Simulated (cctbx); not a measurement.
# How well does DFT give the structure factors of Cu?

Cu, cubic, space group Fm3̄m (No. 225), a = 3.610 Å. The computed values come from a PBE density from GPAW (a 900 eV cutoff and 23 × 23 × 23 k-points); “free atoms” stands for superposed spherical atoms, computed with PBE as well. The measured values come from quantitative convergent-beam electron diffraction near zone axes, 10 to 20 patterns a value, Debye–Waller factors refined with them and taken out, at 300 K (X. Sang, A. Kulovits, G. Wang and J. Wiezorek, arXiv:1210.6381 (2012)). Values are per atom (the cell's value over the absolute value of its phase sum).

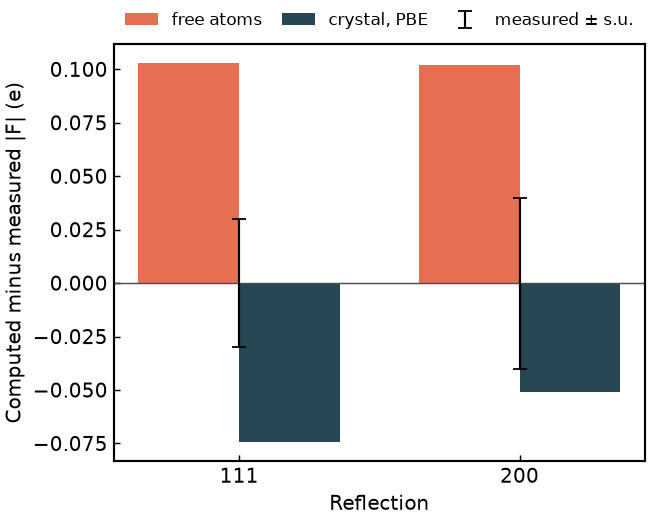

| reflection | measured (e) | free atoms (e) | crystal (e) |
| --- | --- | --- | --- |
| 111 | 21.8 ± 0.03 | 21.903 | 21.726 |
| 200 | 20.45 ± 0.04 | 20.552 | 20.399 |

Summed over the reflections shown, the free atoms miss the measurement by 0.49 % and the crystal's density by 0.30 %. The largest miss of the computed density is on 111: 21.726 e against 21.8 ± 0.03 e measured.

Measured cost of this study's runs, whether or not they are used above (Cu), on shared hosts:

| program | run | level | atoms | k-mesh | cutoff | hardware | wall time |
| --- | --- | --- | --- | --- | --- | --- | --- |
| GPAW | SCF and density | PBE | 1 | 23×23×23 | 900 eV | 4 MPI ranks of Arm Neoverse V1 | 17 s |
| cctbx | structure factors | – | – | – | – | 1 thread of Arm Neoverse V1 | 0.29 s |

Each time is that of one step. Some steps read the files of earlier runs, which need not all be listed here.
